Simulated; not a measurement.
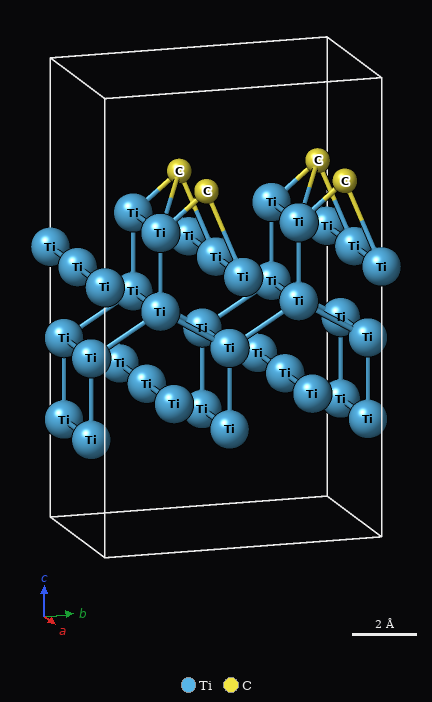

Fig. 1: The starting structure (ball-and-stick view of the 2 × 2 repeat of the cell, with the vacuum cut short, seen slightly off an axis).

**Geometry relaxation of Ti$_{6}$C (part 1 of 2)**

- system: Ti$_{6}$C (slab, 7 atoms in the cell)
- method: DFT PBE, scalar-relativistic, plane waves, PAW, PAW set soft_1, no spin polarisation

The structure derives from a Materials Project entry. The input holds or restrains some coordinates.

Log
```
Engine: dft, aarch64-unknown-linux-gnu
Pseudopotentials: kind: paw
Pseudopotential: Ti, paw, valence charge 12, recommended cutoff 420 eV (normal), [file]
Pseudopotential: C, paw, valence charge 4, recommended cutoff 420 eV (normal), [file]
Functional definition: PBE
  parameter kappa = 0.804
  parameter beta = 0.06672455060314922
  exchange = pbe_x(kappa = kappa, mu = beta*pi^2/3)
  correlation = pbe_c(beta = beta)
Crystal: 7 atoms, lattice volume = 285.966 Å³
Basis set: ecut = 420 eV, 5575 PW (Γ), exchange–correlation on 40×64×300 points (8 copies of the dense FFT grid, shifted against one another)
Bands: 46, of which v1, the nominal top of the filled ones, is band 38 counted from 1 (37 counted from 0)
Symmetry: 1 space group operations
Space group: P1 (ITA 1), of the structure as read, at distance tolerance 6.6e-5 Å
k-points: 28 of 54 (time reversal used)
Non-local potential: Ti, projectors of the file, l = 0: 3, l = 1: 2, l = 2: 3, l = 3: 1
Non-local potential: C, projectors of the file, l = 0: 2, l = 1: 2, l = 2: 1
PAW form: soft (Blöchl's): semilocal exchange-correlation on the pseudo side does not see the compensation charge
PAW one-centre angular grid: Ti, 590 points (default); XC on 64 Gauss nodes
PAW one-centre angular grid: C, 110 points (default); XC on 64 Gauss nodes
Initial density: superposition of atomic densities (neutral atoms: chi_scale 0, normalization atom)
Initial wavefunctions: pseudopotential atomic-orbital guess
Functional: x = pbe(κ = 0.804, μ = 0.2195149727645171), c = pbe(β = 0.06672455060314922)
SCF iter   1: F=—  HF=-15246.905321 eV  |F-HF|=—  |Δ(HF+E_count)|=         —  Δρ=5.73e-2  dr2=8.34e1  ethr=3.10e-3  p=0.000 e·Å  D=2.18e-7 V/Å  ΔV_dip=-0.00 eV  dr2_dipole=1.90e1  V_vac-E_F(+/−)=8.09/8.09 eV  ⟨swp⟩=9.6  Hψ=6286  notcnv=0
efield: sawtooth ramp at fractional position 0.8408 (placed from the atoms, in the widest stretch of the axis that holds none; the zero of the levels goes with the place), width 0.0400; the density the first Hamiltonian is built on has a dipole p = 0.000 e·Å; the dipole correction subtracts the counter field D = 2.18e-7 V/Å, which shifts the + side's vacuum level by -0.00 eV against the − side's; the planar-averaged density in the ramp window peaks in size at 7.9e-7 e/Å³
preconditioner: auto → LDOS  [metal: Δε(μ)=0.008 eV  Ē_g=3.030 eV  σ=0.100 eV  W_gap=0.05  n_scr=36 (ndim 8)  ℏωp=11.6 eV  f_vac=0.499  D(μ)=12.20/eV (n_scr^D=108)  β→1.0]
SCF iter   2: F=—  HF=-15243.047350 eV  |F-HF|=—  |Δ(HF+E_count)|=    3.86e0  Δρ=4.29e-2  dr2=2.80e1  ethr=3.10e-3  p=-0.397 e·Å  D=-2.51e-1 V/Å  ΔV_dip=5.54 eV  dr2_dipole=1.25e1  V_vac-E_F(+/−)=6.97/1.42 eV  ⟨swp⟩=7.3  Hψ=4546  notcnv=0  defer=35
SCF iter   3: F=—  HF=-15242.271721 eV  |F-HF|=—  |Δ(HF+E_count)|=   7.76e-1  Δρ=1.48e-2  dr2=2.90e0  ethr=3.10e-3  p=-0.145 e·Å  D=-9.19e-2 V/Å  ΔV_dip=2.03 eV  dr2_dipole=9.77e-1  V_vac-E_F(+/−)=6.68/4.65 eV  ⟨swp⟩=5.8  Hψ=3607  notcnv=0  defer=27
SCF iter   4: F=—  HF=-15242.072237 eV  |F-HF|=—  |Δ(HF+E_count)|=   1.99e-1  Δρ=5.24e-3  dr2=4.61e-1  ethr=3.10e-3  p=-0.183 e·Å  D=-1.16e-1 V/Å  ΔV_dip=2.55 eV  dr2_dipole=1.99e-1  V_vac-E_F(+/−)=6.57/4.02 eV  ⟨swp⟩=3.0  Hψ=1733  notcnv=0  defer=23
SCF iter   5: F=—  HF=-15242.050642 eV  |F-HF|=—  |Δ(HF+E_count)|=   2.16e-2  Δρ=1.72e-3  dr2=2.18e-2  ethr=6.07e-4  p=-0.219 e·Å  D=-1.39e-1 V/Å  ΔV_dip=3.06 eV  dr2_dipole=3.78e-3  V_vac-E_F(+/−)=6.47/3.41 eV  ⟨swp⟩=3.4  Hψ=1984  notcnv=0  defer=24
SCF iter   6: F=—  HF=-15242.052440 eV  |F-HF|=—  |Δ(HF+E_count)|=   1.80e-3  Δρ=8.14e-4  dr2=8.88e-3  ethr=2.87e-5  p=-0.218 e·Å  D=-1.38e-1 V/Å  ΔV_dip=3.05 eV  dr2_dipole=3.84e-3  V_vac-E_F(+/−)=6.43/3.38 eV  ⟨swp⟩=2.5  Hψ=1832  notcnv=0  defer=22
SCF iter   7: F=—  HF=-15242.052468 eV  |F-HF|=—  |Δ(HF+E_count)|=   2.84e-5  Δρ=3.05e-4  dr2=5.87e-4  ethr=1.17e-5  p=-0.216 e·Å  D=-1.37e-1 V/Å  ΔV_dip=3.02 eV  dr2_dipole=2.06e-4  V_vac-E_F(+/−)=6.41/3.39 eV  ⟨swp⟩=1.9  Hψ=1494  notcnv=0  defer=23
SCF iter   8: F=—  HF=-15242.052525 eV  |F-HF|=—  |Δ(HF+E_count)|=   5.67e-5  Δρ=1.08e-4  dr2=4.42e-5  ethr=7.72e-7  p=-0.215 e·Å  D=-1.36e-1 V/Å  ΔV_dip=3.01 eV  dr2_dipole=1.79e-5  V_vac-E_F(+/−)=6.40/3.39 eV  ⟨swp⟩=2.7  Hψ=2083  notcnv=0  defer=21
SCF iter   9: F=-15242.052552 eV  HF=-15242.052549 eV  |F-HF|=3.58e-6  |Δ(HF+E_count)|=   2.37e-5  Δρ=3.75e-5  dr2=3.35e-6  ethr=2.06e-8  p=-0.215 e·Å  D=-1.36e-1 V/Å  ΔV_dip=3.00 eV  dr2_dipole=1.11e-7  V_vac-E_F(+/−)=6.40/3.40 eV  ⟨swp⟩=19.8  Hψ=7315  notcnv=0
SCF 1 converged in 9 iterations: F = -15242.052552 eV  dr2 = 3.35e-6
  greatest PAW one-centre occupation: 0.999 electrons in one spin orbital (limit 2), on the Ti atom at site 1 (counted from 0), in its partial waves of l = 0
relax step   1: F+E_penalty+E_count = -15242.05255210 eV  Δ(F+E_penalty+E_count) = +0.000e0 eV  max|allowed force component| = 2.548e0 eV/Å  Δτ_max = 0.0000 Å  (9 SCF iters, dr2 threshold 1.56e-5 eV, accepted)
Initial density: handed on by an earlier stage of this run
Initial wavefunctions: those handed on with the density
iter 1 solved again at ethr=2.73e-3 eV; its pass at ethr=3.10e-3 eV (dr2=2.08e0 eV) is discarded
SCF iter   1: F=—  HF=-15242.591828 eV  |F-HF|=—  |Δ(HF+E_count)|=         —  Δρ=1.15e-2  dr2=2.25e0  ethr=2.73e-3  p=-0.215 e·Å  D=-1.36e-1 V/Å  ΔV_dip=3.00 eV  dr2_dipole=8.32e-1  V_vac-E_F(+/−)=6.45/3.45 eV  ⟨swp⟩=1.0  Hψ=3986  notcnv=0  defer=20
efield: sawtooth ramp at fractional position 0.8408 (handed on by an earlier solve), width 0.0400; the density the first Hamiltonian is built on has a dipole p = -0.215 e·Å; the dipole correction subtracts the counter field D = -1.36e-1 V/Å, which shifts the + side's vacuum level by +3.00 eV against the − side's; the planar-averaged density in the ramp window peaks in size at 2.2e-6 e/Å³
preconditioner: auto → LDOS  [metal: Δε(μ)=0.003 eV  Ē_g=2.696 eV  σ=0.100 eV  W_gap=0.02  n_scr=36 (ndim 8)  ℏωp=11.6 eV  f_vac=0.518  D(μ)=10.50/eV (n_scr^D=66)  β→1.0]
SCF iter   2: F=—  HF=-15242.515043 eV  |F-HF|=—  |Δ(HF+E_count)|=   7.68e-2  Δρ=5.92e-3  dr2=1.77e-1  ethr=2.73e-3  p=-0.211 e·Å  D=-1.34e-1 V/Å  ΔV_dip=2.95 eV  dr2_dipole=2.53e-2  V_vac-E_F(+/−)=6.34/3.39 eV  ⟨swp⟩=2.1  Hψ=1844  notcnv=0  defer=20
SCF iter   3: F=—  HF=-15242.504272 eV  |F-HF|=—  |Δ(HF+E_count)|=   1.08e-2  Δρ=2.02e-3  dr2=5.54e-2  ethr=2.33e-4  p=-0.207 e·Å  D=-1.31e-1 V/Å  ΔV_dip=2.88 eV  dr2_dipole=1.72e-2  V_vac-E_F(+/−)=6.29/3.40 eV  ⟨swp⟩=2.0  Hψ=2044  notcnv=0  defer=21
SCF iter   4: F=—  HF=-15242.501663 eV  |F-HF|=—  |Δ(HF+E_count)|=   2.61e-3  Δρ=5.15e-4  dr2=4.04e-3  ethr=7.30e-5  p=-0.206 e·Å  D=-1.30e-1 V/Å  ΔV_dip=2.87 eV  dr2_dipole=1.39e-3  V_vac-E_F(+/−)=6.27/3.40 eV  ⟨swp⟩=2.0  Hψ=1474  notcnv=0  defer=21
SCF iter   5: F=—  HF=-15242.501474 eV  |F-HF|=—  |Δ(HF+E_count)|=   1.89e-4  Δρ=1.13e-4  dr2=7.51e-5  ethr=5.32e-6  p=-0.206 e·Å  D=-1.30e-1 V/Å  ΔV_dip=2.87 eV  dr2_dipole=1.53e-5  V_vac-E_F(+/−)=6.27/3.40 eV  ⟨swp⟩=2.0  Hψ=1682  notcnv=0  defer=21
SCF iter   6: F=-15242.501494 eV  HF=-15242.501495 eV  |F-HF|=7.65e-7  |Δ(HF+E_count)|=   2.13e-5  Δρ=3.84e-5  dr2=5.45e-6  ethr=9.88e-8  p=-0.206 e·Å  D=-1.30e-1 V/Å  ΔV_dip=2.87 eV  dr2_dipole=1.02e-7  V_vac-E_F(+/−)=6.27/3.40 eV  ⟨swp⟩=14.2  Hψ=5432  notcnv=0
SCF 2 converged in 6 iterations: F = -15242.501494 eV  dr2 = 5.45e-6
relax step   2: F+E_penalty+E_count = -15242.50149416 eV  Δ(F+E_penalty+E_count) = -4.489e-1 eV  max|allowed force component| = 1.982e0 eV/Å  Δτ_max = 0.1950 Å  (6 SCF iters, dr2 threshold 1.00e-4 eV, accepted)
iter 1 solved again at ethr=2.68e-3 eV; its pass at ethr=3.10e-3 eV (dr2=2.04e0 eV) is discarded
SCF iter   1: F=—  HF=-15242.900545 eV  |F-HF|=—  |Δ(HF+E_count)|=         —  Δρ=1.16e-2  dr2=2.20e0  ethr=2.68e-3  p=-0.206 e·Å  D=-1.30e-1 V/Å  ΔV_dip=2.87 eV  dr2_dipole=7.55e-1  V_vac-E_F(+/−)=6.32/3.45 eV  ⟨swp⟩=1.0  Hψ=4009  notcnv=0  defer=20
efield: sawtooth ramp at fractional position 0.8408 (handed on by an earlier solve), width 0.0400; the density the first Hamiltonian is built on has a dipole p = -0.206 e·Å; the dipole correction subtracts the counter field D = -1.30e-1 V/Å, which shifts the + side's vacuum level by +2.87 eV against the − side's; the planar-averaged density in the ramp window peaks in size at 2.3e-6 e/Å³
preconditioner: auto → LDOS  [metal: Δε(μ)=0.005 eV  Ē_g=2.747 eV  σ=0.100 eV  W_gap=0.03  n_scr=36 (ndim 8)  ℏωp=11.6 eV  f_vac=0.524  D(μ)=9.22/eV (n_scr^D=56)  β→1.0]
SCF iter   2: F=—  HF=-15242.819886 eV  |F-HF|=—  |Δ(HF+E_count)|=   8.07e-2  Δρ=6.91e-3  dr2=2.61e-1  ethr=2.68e-3  p=-0.189 e·Å  D=-1.20e-1 V/Å  ΔV_dip=2.64 eV  dr2_dipole=3.31e-2  V_vac-E_F(+/−)=6.03/3.39 eV  ⟨swp⟩=2.2  Hψ=1861  notcnv=0  defer=20
SCF iter   3: F=—  HF=-15242.799680 eV  |F-HF|=—  |Δ(HF+E_count)|=   2.02e-2  Δρ=1.98e-3  dr2=5.09e-2  ethr=3.44e-4  p=-0.191 e·Å  D=-1.21e-1 V/Å  ΔV_dip=2.67 eV  dr2_dipole=1.61e-2  V_vac-E_F(+/−)=6.07/3.40 eV  ⟨swp⟩=2.0  Hψ=2084  notcnv=0  defer=23
SCF iter   4: F=—  HF=-15242.797010 eV  |F-HF|=—  |Δ(HF+E_count)|=   2.67e-3  Δρ=3.94e-4  dr2=2.11e-3  ethr=6.70e-5  p=-0.192 e·Å  D=-1.21e-1 V/Å  ΔV_dip=2.67 eV  dr2_dipole=6.98e-4  V_vac-E_F(+/−)=6.07/3.40 eV  ⟨swp⟩=2.0  Hψ=1574  notcnv=0  defer=23
SCF iter   5: F=—  HF=-15242.796865 eV  |F-HF|=—  |Δ(HF+E_count)|=   1.44e-4  Δρ=9.83e-5  dr2=4.56e-5  ethr=2.77e-6  p=-0.192 e·Å  D=-1.21e-1 V/Å  ΔV_dip=2.67 eV  dr2_dipole=8.38e-6  V_vac-E_F(+/−)=6.07/3.40 eV  ⟨swp⟩=2.0  Hψ=1682  notcnv=0  defer=23
SCF iter   6: F=-15242.796882 eV  HF=-15242.796883 eV  |F-HF|=6.11e-7  |Δ(HF+E_count)|=   1.77e-5  Δρ=3.97e-5  dr2=5.67e-6  ethr=6.01e-8  p=-0.192 e·Å  D=-1.21e-1 V/Å  ΔV_dip=2.67 eV  dr2_dipole=1.27e-7  V_vac-E_F(+/−)=6.07/3.40 eV  ⟨swp⟩=13.6  Hψ=5609  notcnv=0
SCF 3 converged in 6 iterations: F = -15242.796882 eV  dr2 = 5.67e-6
relax step   3: F+E_penalty+E_count = -15242.79688232 eV  Δ(F+E_penalty+E_count) = -2.954e-1 eV  max|allowed force component| = 9.850e-1 eV/Å  Δτ_max = 0.1950 Å  (6 SCF iters, dr2 threshold 1.00e-4 eV, accepted)
iter 1 solved again at ethr=2.03e-3 eV; its pass at ethr=3.10e-3 eV (dr2=1.54e0 eV) is discarded
SCF iter   1: F=—  HF=-15242.968593 eV  |F-HF|=—  |Δ(HF+E_count)|=         —  Δρ=1.09e-2  dr2=1.65e0  ethr=2.03e-3  p=-0.192 e·Å  D=-1.21e-1 V/Å  ΔV_dip=2.67 eV  dr2_dipole=4.93e-1  V_vac-E_F(+/−)=6.12/3.44 eV  ⟨swp⟩=1.0  Hψ=4068  notcnv=0  defer=23
efield: sawtooth ramp at fractional position 0.8408 (handed on by an earlier solve), width 0.0400; the density the first Hamiltonian is built on has a dipole p = -0.192 e·Å; the dipole correction subtracts the counter field D = -1.21e-1 V/Å, which shifts the + side's vacuum level by +2.67 eV against the − side's; the planar-averaged density in the ramp window peaks in size at 2.1e-6 e/Å³
preconditioner: auto → LDOS  [metal: Δε(μ)=0.011 eV  Ē_g=2.799 eV  σ=0.100 eV  W_gap=0.06  n_scr=36 (ndim 8)  ℏωp=11.6 eV  f_vac=0.530  D(μ)=8.46/eV (n_scr^D=52)  β→1.0]
SCF iter   2: F=—  HF=-15242.903347 eV  |F-HF|=—  |Δ(HF+E_count)|=   6.52e-2  Δρ=7.38e-3  dr2=2.85e-1  ethr=2.03e-3  p=-0.158 e·Å  D=-9.97e-2 V/Å  ΔV_dip=2.20 eV  dr2_dipole=2.67e-2  V_vac-E_F(+/−)=5.58/3.39 eV  ⟨swp⟩=2.7  Hψ=1876  notcnv=0  defer=23
SCF iter   3: F=—  HF=-15242.871818 eV  |F-HF|=—  |Δ(HF+E_count)|=   3.15e-2  Δρ=1.77e-3  dr2=3.05e-2  ethr=3.75e-4  p=-0.172 e·Å  D=-1.09e-1 V/Å  ΔV_dip=2.40 eV  dr2_dipole=7.47e-3  V_vac-E_F(+/−)=5.80/3.40 eV  ⟨swp⟩=2.0  Hψ=2137  notcnv=0  defer=24
SCF iter   4: F=—  HF=-15242.869378 eV  |F-HF|=—  |Δ(HF+E_count)|=   2.44e-3  Δρ=2.78e-4  dr2=1.01e-3  ethr=4.02e-5  p=-0.170 e·Å  D=-1.08e-1 V/Å  ΔV_dip=2.38 eV  dr2_dipole=3.98e-4  V_vac-E_F(+/−)=5.78/3.40 eV  ⟨swp⟩=2.0  Hψ=1665  notcnv=0  defer=24
SCF iter   5: F=-15242.869309 eV  HF=-15242.869323 eV  |F-HF|=1.32e-5  |Δ(HF+E_count)|=   5.58e-5  Δρ=9.75e-5  dr2=3.75e-5  ethr=1.32e-7  p=-0.171 e·Å  D=-1.08e-1 V/Å  ΔV_dip=2.38 eV  dr2_dipole=1.46e-6  V_vac-E_F(+/−)=5.78/3.40 eV  ⟨swp⟩=13.4  Hψ=6872  notcnv=0
SCF 4 converged in 5 iterations: F = -15242.869309 eV  dr2 = 3.75e-5
relax step   4: F+E_penalty+E_count = -15242.86930936 eV  Δ(F+E_penalty+E_count) = -7.243e-2 eV  max|allowed force component| = 2.178e-1 eV/Å  Δτ_max = 0.1838 Å  (5 SCF iters, dr2 threshold 1.00e-4 eV, accepted)
SCF iter   1: F=—  HF=-15242.876066 eV  |F-HF|=—  |Δ(HF+E_count)|=         —  Δρ=1.89e-3  dr2=4.86e-2  ethr=6.47e-4  p=-0.171 e·Å  D=-1.08e-1 V/Å  ΔV_dip=2.38 eV  dr2_dipole=1.43e-2  V_vac-E_F(+/−)=5.77/3.39 eV  ⟨swp⟩=2.0  Hψ=2131  notcnv=0  defer=13
efield: sawtooth ramp at fractional position 0.8408 (handed on by an earlier solve), width 0.0400; the density the first Hamiltonian is built on has a dipole p = -0.171 e·Å; the dipole correction subtracts the counter field D = -1.08e-1 V/Å, which shifts the + side's vacuum level by +2.38 eV against the − side's; the planar-averaged density in the ramp window peaks in size at 2.5e-6 e/Å³
preconditioner: auto → LDOS  [metal: Δε(μ)=0.020 eV  Ē_g=2.728 eV  σ=0.100 eV  W_gap=0.11  n_scr=36 (ndim 8)  ℏωp=11.6 eV  f_vac=0.530  D(μ)=8.51/eV (n_scr^D=52)  β→1.0]
SCF iter   2: F=—  HF=-15242.873564 eV  |F-HF|=—  |Δ(HF+E_count)|=   2.50e-3  Δρ=1.05e-3  dr2=3.83e-3  ethr=6.40e-5  p=-0.177 e·Å  D=-1.12e-1 V/Å  ΔV_dip=2.48 eV  dr2_dipole=1.76e-5  V_vac-E_F(+/−)=5.88/3.40 eV  ⟨swp⟩=2.0  Hψ=1840  notcnv=0  defer=14
SCF iter   3: F=—  HF=-15242.873085 eV  |F-HF|=—  |Δ(HF+E_count)|=   4.79e-4  Δρ=3.61e-4  dr2=7.91e-4  ethr=5.04e-6  p=-0.174 e·Å  D=-1.10e-1 V/Å  ΔV_dip=2.43 eV  dr2_dipole=4.12e-5  V_vac-E_F(+/−)=5.83/3.40 eV  ⟨swp⟩=2.1  Hψ=2197  notcnv=0  defer=14
SCF iter   4: F=—  HF=-15242.872939 eV  |F-HF|=—  |Δ(HF+E_count)|=   1.45e-4  Δρ=7.36e-5  dr2=4.28e-5  ethr=1.04e-6  p=-0.175 e·Å  D=-1.11e-1 V/Å  ΔV_dip=2.44 eV  dr2_dipole=1.12e-5  V_vac-E_F(+/−)=5.84/3.40 eV  ⟨swp⟩=2.4  Hψ=1770  notcnv=0  defer=14
SCF iter   5: F=-15242.872937 eV  HF=-15242.872937 eV  |F-HF|=1.31e-7  |Δ(HF+E_count)|=   2.65e-6  Δρ=2.01e-5  dr2=2.01e-6  ethr=3.90e-9  p=-0.175 e·Å  D=-1.11e-1 V/Å  ΔV_dip=2.44 eV  dr2_dipole=7.69e-8  V_vac-E_F(+/−)=5.84/3.40 eV  ⟨swp⟩=10.2  Hψ=6201  notcnv=0
SCF 5 converged in 5 iterations: F = -15242.872937 eV  dr2 = 2.01e-6
relax step   5: F+E_penalty+E_count = -15242.87293664 eV  Δ(F+E_penalty+E_count) = -3.627e-3 eV  max|allowed force component| = 5.806e-3 eV/Å  Δτ_max = 0.0317 Å  (5 SCF iters, dr2 threshold 2.96e-6 eV, accepted)
iter 1 solved again at ethr=2.70e-9 eV; its pass at ethr=3.10e-3 eV (dr2=2.05e-6 eV) is discarded
SCF iter   1: F=—  HF=-15242.872982 eV  |F-HF|=—  |Δ(HF+E_count)|=         —  Δρ=2.01e-5  dr2=2.05e-6  ethr=2.70e-9  p=-0.175 e·Å  D=-1.11e-1 V/Å  ΔV_dip=2.44 eV  dr2_dipole=8.85e-8  V_vac-E_F(+/−)=5.84/3.40 eV  ⟨swp⟩=1.0  Hψ=3248  notcnv=0
efield: sawtooth ramp at fractional position 0.8408 (handed on by an earlier solve), width 0.0400; the density the first Hamiltonian is built on has a dipole p = -0.175 e·Å; the dipole correction subtracts the counter field D = -1.11e-1 V/Å, which shifts the + side's vacuum level by +2.44 eV against the − side's; the planar-averaged density in the ramp window peaks in size at 2.4e-6 e/Å³
preconditioner: auto → LDOS  [metal: Δε(μ)=0.016 eV  Ē_g=2.736 eV  σ=0.100 eV  W_gap=0.09  n_scr=36 (ndim 8)  ℏωp=11.6 eV  f_vac=0.530  D(μ)=8.48/eV (n_scr^D=52)  β→1.0]
SCF iter   2: F=—  HF=-15242.872938 eV  |F-HF|=—  |Δ(HF+E_count)|=   4.38e-5  Δρ=1.43e-5  dr2=1.20e-6  ethr=2.70e-9  p=-0.175 e·Å  D=-1.11e-1 V/Å  ΔV_dip=2.44 eV  dr2_dipole=7.25e-8  V_vac-E_F(+/−)=5.84/3.40 eV  ⟨swp⟩=2.0  Hψ=1716  notcnv=0
SCF iter   3: F=—  HF=-15242.872938 eV  |F-HF|=—  |Δ(HF+E_count)|=   2.09e-8  Δρ=4.57e-6  dr2=1.34e-7  ethr=1.58e-9  p=-0.175 e·Å  D=-1.11e-1 V/Å  ΔV_dip=2.44 eV  dr2_dipole=1.01e-9  V_vac-E_F(+/−)=5.84/3.40 eV  ⟨swp⟩=2.0  Hψ=1659  notcnv=0
SCF iter   4: F=-15242.872938 eV  HF=-15242.872938 eV  |F-HF|=1.34e-9  |Δ(HF+E_count)|=   6.00e-8  Δρ=1.28e-6  dr2=6.64e-9  ethr=1.32e-10  p=-0.175 e·Å  D=-1.11e-1 V/Å  ΔV_dip=2.44 eV  dr2_dipole=1.68e-10  V_vac-E_F(+/−)=5.84/3.40 eV  ⟨swp⟩=4.5  Hψ=3941  notcnv=0
SCF 6 converged in 4 iterations: F = -15242.872938 eV  dr2 = 6.64e-9
relax step   6: F+E_penalty+E_count = -15242.87293823 eV  Δ(F+E_penalty+E_count) = -1.591e-6 eV  max|allowed force component| = 5.010e-3 eV/Å  Δτ_max = 0.0000 Å  (4 SCF iters, accepted)
```

A run of the PBE relaxation behind this (7 atoms in its input) took 70 s of wall time on 2 threads of Intel Xeon Platinum 8488C (Sapphire Rapids), with a peak memory of 0.71 GiB. Command: `dft run input.yaml --threads 2 --pin off --max-ram 6144MiB --backend cpu --events-out ev --progress --plain --runs-dir out`. The host was shared with other jobs. The program was a development build.
